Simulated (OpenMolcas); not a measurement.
**Pt⁴⁺ among point charges: CASSCF and CASPT2 levels and susceptibility**

How does a field of 6 point charges split the states of Pt⁴⁺, and what χT follows?

Method: state-averaged CASSCF and CASPT2, spin-orbit coupling by RASSI with atomic mean-field integrals. Code: OpenMolcas 26.06.

## (1) The system

```
Species                           : Pt⁴⁺ (platinum, Z = 78, 74 electrons)
Basis                             : ANO-RCC-VTZP [8s7p5d3f1g], 84 functions
Scalar Hamiltonian                : DKH2, point nucleus
Inactive shells                   : 1s 2s 2p 3s 3p 3d 4s 4p 4d 4f 5s 5p
Active space                      : 6 electrons in 5 orbitals (5d)
Some configurations of this space : 5d⁶
Orbitals                          : optimised for each spin and parity, averaged over all roots
```

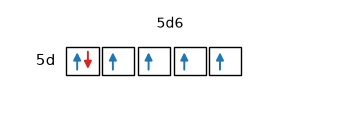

Outer shells as boxes.

The ion sits among 6 point charges of -1.7 e arranged as a tetragonal octahedron (D4h), 2.07 Å from the ion, with the axial distance 1.842 Å.

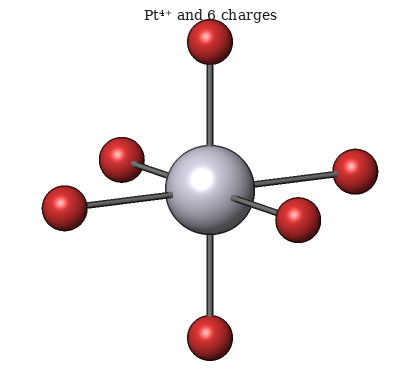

The ion and the point charges (red).

The work runs as a chain of OpenMolcas steps in one folder; each step below is one input file. Labels, J, g values, rates, χT and fits are worked out afterwards by a script from the matrices that RASSI stores. The input lists half of the charges; inversion (Group=XYZ) makes the rest.

## (2) GATEWAY and SEWARD: basis and integrals

a.inp reads:

```
&GATEWAY
Coord
1

Pt 0.0 0.0 0.0
Basis=ANO-RCC-VTZP
Group=XYZ
NoMove
AngMom=0.0 0.0 0.0
AMFI
XField
3 Angstrom 0
2.070000 0.000000 0.000000 -1.700000
0.000000 2.070000 0.000000 -1.700000
0.000000 0.000000 1.842300 -1.700000
&SEWARD
```

The run is started by

```console
$ OMP_NUM_THREADS=1 MOLCAS_MEM=1689 MOLCAS_PROJECT=a pymolcas a.inp > a.log
```

Standard output:

```text
Basis set label: PT.ANO-RCC...8S7P5D3F1G.

      Electronic valence basis set:
      ------------------
      Associated Effective Charge  78.000000 au
      Associated Actual Charge     78.000000 au
      Nuclear Model: Point charge

      Shell  nPrim  nBasis  Cartesian Spherical Contaminant
         s      24       8        X
         p      21       7        X
         d      15       5                 X
         f      11       3                 X
         g       4       1                 X
                  Relativistic Douglas-Kroll-Hess integrals:
                    - DKH order of Hamiltonian: 2
                    - DKH order of Properties : 0
                  Atomic mean-field integrals
```

## (3) CASSCF: quintets of even parity, 5 roots

a.inp reads:

```
&RASSCF
FileOrb=start.orb
Symmetry=1
Spin=5
nActEl=6 0 0
Inactive=15 19
Ras2=5 0
CIRoot=5 5 1
SDav=5
CIMx=300
Iter=120 100
PrWF=0.3
OrbListing=Nothing
MaxOrb=0
>>> COPY $Project.JobIph JOB001
```

start.orb holds the contracted functions of the basis, ordered by shell, or the orbitals of the step before.

Standard output, cut to the lines that bear on the results:

```text
[...]
      Number of active orbitals                  5
[...]
      Spin quantum number                      2.0
[...]
      Active orbitals                            5   0
[...]
      Number of CSFs                             5
      Number of root(s) required                 5
[...]
      Convergence after 10 iterations
[...]
      Natural orbitals and occupation numbers for root  1
      sym 1:   2.000000   1.000000   1.000000   1.000000   1.000000
      Natural orbitals and occupation numbers for root  2
      sym 1:   1.000000   2.000000   1.000000   1.000000   1.000000
      Natural orbitals and occupation numbers for root  3
      sym 1:   2.000000   1.000000   1.000000   1.000000   1.000000
::    RASSCF root number  1 Total energy: -18403.27983138
::    RASSCF root number  2 Total energy: -18403.26672125
::    RASSCF root number  3 Total energy: -18403.26672125
::    RASSCF root number  4 Total energy: -18403.25054453
::    RASSCF root number  5 Total energy: -18403.22213587
```

## (4) CASSCF: triplets of even parity, 45 roots

a.inp reads:

```
&RASSCF
FileOrb=start.orb
Symmetry=1
Spin=3
nActEl=6 0 0
Inactive=15 19
Ras2=5 0
CIRoot=45 45 1
SDav=45
CIMx=300
Iter=120 100
PrWF=0.3
OrbListing=Nothing
MaxOrb=0
>>> COPY $Project.JobIph JOB002
```

Standard output, cut to the lines that bear on the results:

```text
[...]
      Number of active orbitals                  5
[...]
      Spin quantum number                      1.0
[...]
      Active orbitals                            5   0
[...]
      Number of CSFs                            45
      Number of root(s) required                45
[...]
      Convergence after  7 iterations
[...]
      Natural orbitals and occupation numbers for root  1
      sym 1:   1.911468   1.127070   0.193763   0.931619   1.836079
      Natural orbitals and occupation numbers for root  2
      sym 1:   1.911468   1.836079   0.193763   0.931619   1.127070
      Natural orbitals and occupation numbers for root  3
      sym 1:   1.871971   1.100436   0.071293   1.084330   1.871971
::    RASSCF root number  1 Total energy: -18403.21356290
::    RASSCF root number  2 Total energy: -18403.21356290
::    RASSCF root number  3 Total energy: -18403.21200296
[...]
::    RASSCF root number 27 Total energy: -18403.12398364
::    RASSCF root number 28 Total energy: -18403.12398364
::    RASSCF root number 29 Total energy: -18403.12295749
::    RASSCF root number 30 Total energy: -18403.11899192
```

## (5) CASSCF: singlets of even parity, 50 roots

a.inp reads:

```
&RASSCF
FileOrb=start.orb
Symmetry=1
Spin=1
nActEl=6 0 0
Inactive=15 19
Ras2=5 0
CIRoot=50 50 1
SDav=50
CIMx=300
Iter=120 100
PrWF=0.3
OrbListing=Nothing
MaxOrb=0
>>> COPY $Project.JobIph JOB003
```

The run is started by

```console
$ OMP_NUM_THREADS=1 MOLCAS_MEM=1689 MOLCAS_PROJECT=a pymolcas a.inp > a.log
```

Standard output, cut to the lines that bear on the results:

```text
[...]
      Number of active orbitals                  5
[...]
      Spin quantum number                      0.0
[...]
      Active orbitals                            5   0
[...]
      Number of CSFs                            50
      Number of root(s) required                50
[...]
      Convergence after  7 iterations
[...]
      Natural orbitals and occupation numbers for root  1
      sym 1:   1.954834   1.930793   0.064038   0.119543   1.930793
      Natural orbitals and occupation numbers for root  2
      sym 1:   1.001580   1.970995   0.054105   1.002326   1.970995
      Natural orbitals and occupation numbers for root  3
      sym 1:   1.099656   1.949694   0.177887   0.930244   1.842518
::    RASSCF root number  1 Total energy: -18403.19230885
::    RASSCF root number  2 Total energy: -18403.16933913
::    RASSCF root number  3 Total energy: -18403.16765592
[...]
::    RASSCF root number 27 Total energy: -18403.07671198
::    RASSCF root number 28 Total energy: -18403.06467145
::    RASSCF root number 29 Total energy: -18403.06301507
::    RASSCF root number 30 Total energy: -18403.05482826
```

## (6) RASSI: spin-orbit coupling between the states

a.inp reads:

```
&RASSI
NrOfJobIphs=3 5 45 50
1 2 3 4 5
1 2 3 4 5 6 7 8 9 10 11 12 13 14 15 16 17 18 19 20 21 22 23 24 25 26 27
28 29 30 31 32 33 34 35 36 37 38 39 40 41 42 43 44 45
1 2 3 4 5 6 7 8 9 10 11 12 13 14 15 16 17 18 19 20 21 22 23 24 25 26 27
28 29 30 31 32 33 34 35 36 37 38 39 40 41 42 43 44 45 46 47 48 49 50
IphNames
JOB001
JOB002
JOB003
EJob
SpinOrbit
DIPRint=1.0
SOCoupling=1000.0
Subsets=2
Property=9
'ANGMOM' 1 'ANGMOM' 2 'ANGMOM' 3 'MLTPL  1' 1 'MLTPL  1' 2 'MLTPL  1' 3
'AMFI' 1 'AMFI' 2 'AMFI' 3
SOProperty=3
'ANGMOM' 1 'ANGMOM' 2 'ANGMOM' 3
```

Standard output:

```text
SPIN-FREE ENERGIES:
  (Shifted by EMIN (a.u.) =     -18403.2798313846)

 SF State       Relative EMIN(au)   Rel lowest level(eV)    D:o, cm**(-1)      L_eff

     1             0.0000000000        0.0000000000              0.0000         2.0
     2             0.0131101308        0.3567448339           2877.3411         2.0
     3             0.0131101308        0.3567448339           2877.3411         2.0
     4             0.0292868575        0.7969359918           6427.7223         2.0
     5             0.0576955104        1.5699748179          12662.7009         2.0
     6             0.0662684804        1.8032572150          14544.2503         4.0
     7             0.0662684804        1.8032572150          14544.2503         4.0
     8             0.0678284248        1.8457054647          14886.6185         4.0
    51             0.0875225352        2.3816095109          19208.9762         4.8
    10             0.0893411265        2.4310959016          19608.1108         4.2
     9             0.0893411265        2.4310959016          19608.1108         4.2
    11             0.0901528978        2.4531853220          19786.2740         4.7
    13             0.0932261642        2.5368131620          20460.7780         4.3
    12             0.0932261642        2.5368131620          20460.7780         4.3
    14             0.0982581028        2.6737391865          21565.1609         4.2
    15             0.1054898951        2.8705262796          23152.3558         4.4
    52             0.1104922522        3.0066473525          24250.2463         5.3
    16             0.1116028152        3.0368673103          24493.9867         3.9
    53             0.1121754624        3.0524498357          24619.6683         5.2
    54             0.1121754624        3.0524498357          24619.6683         5.2
    18             0.1135243262        3.0891542890          24915.7096         3.8
    17             0.1135243262        3.0891542890          24915.7096         3.8
    19             0.1157407501        3.1494662562          25402.1585         3.9
    20             0.1157407501        3.1494662562          25402.1585         3.9
    21             0.1158707227        3.1530029894          25430.6841         4.9
    22             0.1190284269        3.2389284989          26123.7201         2.9
    23             0.1253451565        3.4108154675          27510.0820         3.5
    24             0.1256403826        3.4188489778          27574.8766         4.0
    25             0.1296794290        3.5287570298          28461.3449         3.2
    55             0.1338985962        3.6435664184          29387.3450         5.8
    26             0.1350517770        3.6749460669          29640.4390         3.2
    27             0.1350517770        3.6749460669          29640.4390         3.2
    56             0.1353177402        3.6821832957          29698.8112         4.8
    57             0.1379707622        3.7543757004          30281.0822         5.8
    58             0.1379707622        3.7543757004          30281.0822         5.8
    28             0.1407811383        3.8308499312          30897.8884         3.6
    29             0.1416388916        3.8541905864          31086.1435         3.9
    31             0.1432717098        3.8986218341          31444.5057         4.1
    30             0.1432717098        3.8986218341          31444.5057         4.1
    59             0.1450458288        3.9468980710          31833.8798         4.7
Eigenvalues of complex Hamiltonian:
   -----------------------------------
  (Shifted by EMIN (a.u.) =     -18403.2798313846)

 SO State       Relative EMIN(au)   Rel lowest level(eV)    D:o, cm**(-1)     J-value

     1            -0.0389843955        0.0000000000              0.0000         1.7
     2            -0.0378609952        0.0305692781            246.5579         1.6
     3            -0.0321486094        0.1860112148           1500.2816         2.9
     4            -0.0321486094        0.1860112147           1500.2816         2.9
     5            -0.0291017247        0.2689211719           2168.9955         3.4
     6            -0.0246810932        0.3892126821           3139.2120         3.7
     7            -0.0245264080        0.3934218805           3173.1615         3.4
     8            -0.0230479973        0.4336514860           3497.6351         3.6
     9            -0.0230479973        0.4336514865           3497.6351         3.6
    10            -0.0059871171        0.8979016874           7242.0655         1.7
    11            -0.0037431293        0.9589637062           7734.5639         1.9
    12            -0.0037431293        0.9589637062           7734.5639         1.9
    13            -0.0002638317        1.0536402175           8498.1815         2.2
    14            -0.0002638317        1.0536402174           8498.1815         2.2
    15             0.0034303087        1.1541628978           9308.9516         3.0
    16             0.0112945198        1.3681589848          11034.9464         2.0
    17             0.0136825952        1.4331418249          11559.0684         1.7
    18             0.0158529499        1.4922001873          12035.4062         2.1
    19             0.0158529500        1.4922001875          12035.4062         2.1
    20             0.0213069454        1.6406109652          13232.4198         1.2
    21             0.0292026346        1.8554636117          14965.3233         2.7
    22             0.0345208770        2.0001803605          16132.5426         2.2
    23             0.0351302783        2.0167630151          16266.2907         3.1
    24             0.0359240708        2.0383632080          16440.5080         2.2
    25             0.0375609990        2.0829062957          16799.7722         2.3
    26             0.0413265154        2.1853712149          17626.2076         2.5
    27             0.0413265154        2.1853712147          17626.2076         2.5
    28             0.0448717881        2.2818430011          18404.3050         2.6
    29             0.0461675561        2.3171026440          18688.6932         3.5
    30             0.0461675561        2.3171026446          18688.6932         3.5
    31             0.0523201191        2.4845224131          20039.0247         3.4
    32             0.0601591421        2.6978330962          21759.4914         4.3
    33             0.0601591421        2.6978330962          21759.4914         4.3
    34             0.0620027598        2.7480004896          22164.1187         3.9
    35             0.0630796218        2.7773033964          22400.4626         4.6
    36             0.0656888343        2.8483036849          22973.1185         3.5
    37             0.0656888343        2.8483036848          22973.1185         3.5
    38             0.0681601904        2.9155527112          23515.5185         4.5
    39             0.0683655527        2.9211409035          23560.5903         3.9
    40             0.0683655527        2.9211409040          23560.5903         3.9
    41             0.0723673719        3.0300359525          24438.8881         2.4
Weights of the five most important spin-orbit-free states for each spin-orbit state.

 SO State  Total energy (au)           Spin-free states, spin, and weights
 -------------------------------------------------------------------------------------------------------
    1        -0.038984       1 2.0  0.5806    4 2.0  0.1514    7 1.0  0.0779    6 1.0  0.0779   13 1.0  0.0089
    2        -0.037861       1 2.0  0.5715    4 2.0  0.1853    7 1.0  0.0663    6 1.0  0.0663   10 1.0  0.0140
    3        -0.032149       1 2.0  0.4679    3 2.0  0.1884    2 2.0  0.1319    4 2.0  0.0649   23 1.0  0.0342
    4        -0.032149       1 2.0  0.4679    2 2.0  0.1884    3 2.0  0.1319    4 2.0  0.0649   23 1.0  0.0342
    5        -0.029102       1 2.0  0.4303    2 2.0  0.2124    3 2.0  0.2124   28 1.0  0.0303    5 2.0  0.0299
    6        -0.024681       2 2.0  0.2619    3 2.0  0.2619    8 1.0  0.1270    5 2.0  0.0950    4 2.0  0.0490
    7        -0.024526       3 2.0  0.3269    2 2.0  0.3269    4 2.0  0.1151    5 2.0  0.0420   16 1.0  0.0229
    8        -0.023048       2 2.0  0.5514    4 2.0  0.0880    5 2.0  0.0843    8 1.0  0.0373    3 2.0  0.0366
    9        -0.023048       3 2.0  0.5514    4 2.0  0.0880    5 2.0  0.0843    8 1.0  0.0373    2 2.0  0.0366
   10        -0.005987       1 2.0  0.3963    2 2.0  0.1708    3 2.0  0.1708    6 1.0  0.0375    7 1.0  0.0375
   11        -0.003743       3 2.0  0.2977    2 2.0  0.2503    1 2.0  0.1664    7 1.0  0.0400    6 1.0  0.0385
   12        -0.003743       2 2.0  0.2977    3 2.0  0.2503    1 2.0  0.1664    6 1.0  0.0400    7 1.0  0.0385
```

Time for these steps: 22 s (1 thread of Arm Neoverse V2, shared host).

States without spin-orbit coupling:

```tsv
state	degeneracy	E (cm-1)	free-ion L (%)
5B2	1	0	D (100)
5E	2	2877	D (100)
5B1	1	6428	D (100)
5A1	1	12663	D (100)
3E	2	14544	H (42)
3A2	1	14887	H (59)
1A1	1	19209	G (51)
3E	2	19608	H (53)
3B2	1	19786	H (81)
3E	2	20461	H (64)
3A2	1	21565	H (52)
3A1	1	23152	H (49)
1A2	1	24250	I (61)
3B2	1	24494	G (86)
1E	2	24620	I (59)
3E	2	24916	H (35)
3E	2	25402	G (43)
3B1	1	25431	H (91)
3A2	1	26124	F (40)
3B1	1	27510	F (50)
3A2	1	27575	H (57)
3B2	1	28461	F (51)
1B2	1	29387	I (93)
3E	2	29640	F (76)
```

With spin-orbit coupling:

```csv
E (cm-1),Degeneracy,Label,2S+1,g
0.0,1,A1,5,
246.6,1,A2,5,
1500,2,E,5,0.00 0.00 7.04
2169,1,B2,5,
3139,1,A1,5,
3173,1,B1,5,
3498,2,E,5,0.00 0.00 1.07
7242,1,B2,5,
7735,2,E,5,0.00 0.00 1.88
8498,2,E,5,0.00 0.00 0.15
9309,1,A2,5,
11035,1,A1,5,
11559,1,B1,5,
12035,2,E,5,0.00 0.00 1.80
13232,1,A2,5,
14965,1,A1,3,
16133,1,A2,3,
16266,1,A1,3,
16441,1,B2,5,
16800,1,B1,5,
17626,2,E,5,0.00 0.00 2.77
18404,1,A1,5,
18689,2,E,3,0.00 0.00 1.32
20039,1,B1,3,
```

The table of states holds 24 of 76 computed; the rest, higher up, is left out. Principal g values are given for doublets only; a zero marks a field direction without first-order Zeeman splitting.

Powder χT (cm³ K/mol): 0.04 at 2 K, 0.11 at 5 K, 0.21 at 10 K, 0.43 at 20 K, 1.06 at 50 K, 2.02 at 100 K, 2.68 at 150 K, 3.09 at 200 K, 3.36 at 250 K, 3.55 at 300 K.

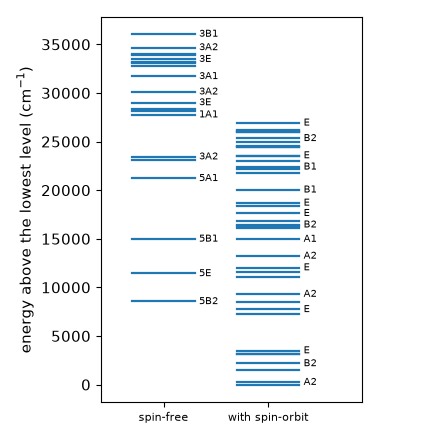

The states in the field without (left) and with (right) spin-orbit coupling.

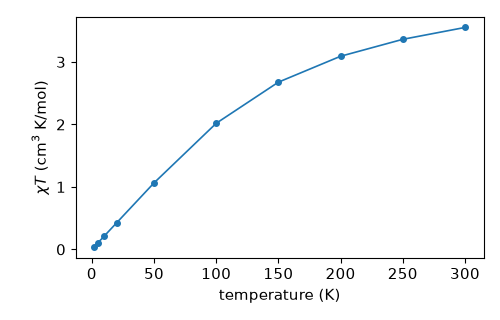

χT against temperature.

Orbitals of the lowest block (energies include the constant potential of the surroundings):

```tsv
shell	space	energy (hartree)	mean occupation	⟨r²⟩ (bohr²)
1s	inactive	-2889.4329	2.000	0.000375
2s	inactive	-512.8373	2.000	0.00612
2p	inactive	-446.6033	6.000	0.00512
3s	inactive	-122.3288	2.000	0.0398
3p	inactive	-102.5804	6.000	0.0407
3d	inactive	-80.0741	10.000	0.0340
4s	inactive	-26.9660	2.000	0.195
4p	inactive	-20.3371	6.000	0.220
4d	inactive	-11.9080	10.000	0.253
4f	inactive	-2.5479	14.000	0.316
5s	inactive	-3.5578	2.000	1.03
5p	inactive	-1.6774	6.000	1.33
5d	RAS2		6.000	2.34
```

## (7) CASPT2: IPEA 0.25, imaginary shift 0.1 (closed shells correlated: 5s 5p)

a.inp reads:

```
>>> COPY JOB001 $Project.JobIph
&CASPT2
Multistate=5 1 2 3 4 5
NoMult
Frozen=14 16
IPEA=0.25
Imaginary=0.1
MaxIter=60
WThr=0.0 0.3 0.05
PrWF=0.5
NoMix
>>> COPY JOB002 $Project.JobIph
&CASPT2
Multistate=45 1 2 3 4 5 6 7 8 9 10 11 12 13 14 15 16 17 18 19 20 21 22
23 24 25 26 27 28 29 30 31 32 33 34 35 36 37 38 39 40 41 42 43 44 45
NoMult
Frozen=14 16
IPEA=0.25
Imaginary=0.1
MaxIter=60
WThr=0.0 0.3 0.05
PrWF=0.5
NoMix
>>> COPY JOB003 $Project.JobIph
&CASPT2
Multistate=50 1 2 3 4 5 6 7 8 9 10 11 12 13 14 15 16 17 18 19 20 21 22
23 24 25 26 27 28 29 30 31 32 33 34 35 36 37 38 39 40 41 42 43 44 45 46
47 48 49 50
NoMult
Frozen=14 16
IPEA=0.25
Imaginary=0.1
MaxIter=60
WThr=0.0 0.3 0.05
PrWF=0.5
NoMix
```

The run is started by

```console
$ OMP_NUM_THREADS=1 MOLCAS_MEM=1689 MOLCAS_PROJECT=a pymolcas a.inp > a.log
```

Standard output, cut to the lines that bear on the results:

```text
[...]
      Active orbitals                            5   0
[...]
      E2 (Variational):          -0.3358231802
      Total energy:          -18403.6156545648
[...]
::    CASPT2 Root  1     Total energy: -18403.61565456
::    CASPT2 Root  2     Total energy: -18403.60304213
[...]
::    CASPT2 Root 27     Total energy: -18403.42872651
::    CASPT2 Root 28     Total energy: -18403.42171900
::    CASPT2 Root 29     Total energy: -18403.42767794
::    CASPT2 Root 30     Total energy: -18403.41769079
```

Time for this run: 15 s (1 thread of Arm Neoverse V2, shared host).

SS-CASPT2: lowest energy less the reference's lowest, -0.3358 hartree; reference weights 0.935 to 0.951.

States without spin-orbit coupling:

```tsv
state	degeneracy	E (cm-1)	free-ion L (%)
5B2	1	0	D (100)
5E	2	2768	D (100)
5B1	1	6621	D (100)
5A1	1	12884	D (100)
3E	2	13163	H (42)
3A2	1	14028	H (59)
3E	2	17741	H (53)
1A1	1	18077	G (51)
3B2	1	18209	H (81)
3E	2	18586	H (64)
3A2	1	19522	H (52)
3A1	1	20718	H (49)
3B2	1	21648	G (86)
1A2	1	22526	I (61)
1E	2	22545	I (59)
3E	2	22577	H (35)
3E	2	22834	G (43)
3A2	1	23046	F (40)
3B1	1	23814	H (91)
3B1	1	24791	F (50)
3B2	1	25286	F (51)
3A2	1	25673	H (57)
3E	2	26645	F (76)
1B2	1	27008	I (93)
```

With spin-orbit coupling:

```tsv
E (cm-1)	Degeneracy	Label	2S+1	g
0	1	A1	5	
290	1	A2	5	
1560	2	E	5	0.00 0.00 6.93
2250	1	B2	5	
3000	1	A1	5	
3080	1	B1	5	
3400	2	E	5	0.00 0.00 1.02
7030	1	B2	5	
7460	2	E	5	0.00 0.00 0.37
8610	2	E	5	0.00 0.00 2.12
9500	1	A2	5	
10570	1	A1	5	
11250	1	B1	5	
12140	2	E	5	0.00 0.00 1.68
13120	1	A2	5	
14310	1	A1	3	
15420	1	A2	3	
15900	1	A1	3	
16010	1	B2	5	
16660	1	B1	5	
16730	2	E	3	0.00 0.00 1.85
17660	1	A1	5	
18260	2	E	5	0.00 0.00 1.83
18780	1	B1	3
```

Powder χT (cm³ K/mol): 0.04 at 2 K, 0.09 at 5 K, 0.18 at 10 K, 0.36 at 20 K, 0.89 at 50 K, 1.73 at 100 K, 2.37 at 150 K, 2.82 at 200 K, 3.12 at 250 K, 3.34 at 300 K.

## (8) The methods side by side

A. CASSCF
B. SS-CASPT2, IPEA 0.25, imaginary shift 0.1 (closed shells correlated: 5s 5p)

```tsv
method	ground state	first state of that spin (cm-1)	first gap with spin-orbit (cm-1)	χT at 300 K
A	5B2	5E 2877	246.6	3.55
B	5B2	5E 2768	290.9	3.34
```

## (9) Results

| quantity | value |
| --- | --- |
| method | SS-CASPT2, IPEA 0.25, imaginary shift 0.1 (closed shells correlated: 5s 5p) |
| spin-free ground state | 5B2, 1-fold in its orbital part |
| first state of the same spin within the active space | 5E at 2770 cm⁻¹ |
| lowest level | 1-fold A1 |
| next level | 290.9 cm⁻¹ |
| χT at 300 K | 3.34 cm³ K/mol |
| effective moment at 300 K | 5.17 μB |

Cost by method:

```tsv
method	time of its own steps	time with the reference
A. CASSCF	22 s	22 s
B. SS-CASPT2, IPEA 0.25, imaginary shift 0.1, +5s 5p	15 s	36 s
```

Times are of one thread on a shared host.

What this shows: The spin-free ground state (5B2) comes to 100 % from free-ion D terms and keeps the highest spin of the shell. χT at 300 K is 3.34, against 3.01 cm³ K/mol for the spin alone, so orbital moment adds to it. An active space of the d shell alone favours high spin; real ions in strong fields can be low spin. The field of point charges can differ much from that of real complexes. With metal d orbitals alone active, the gaps between spin states are rough; where two lie within a few thousand cm-1, their order is open. This is an electrostatic model: the charges have no orbitals.
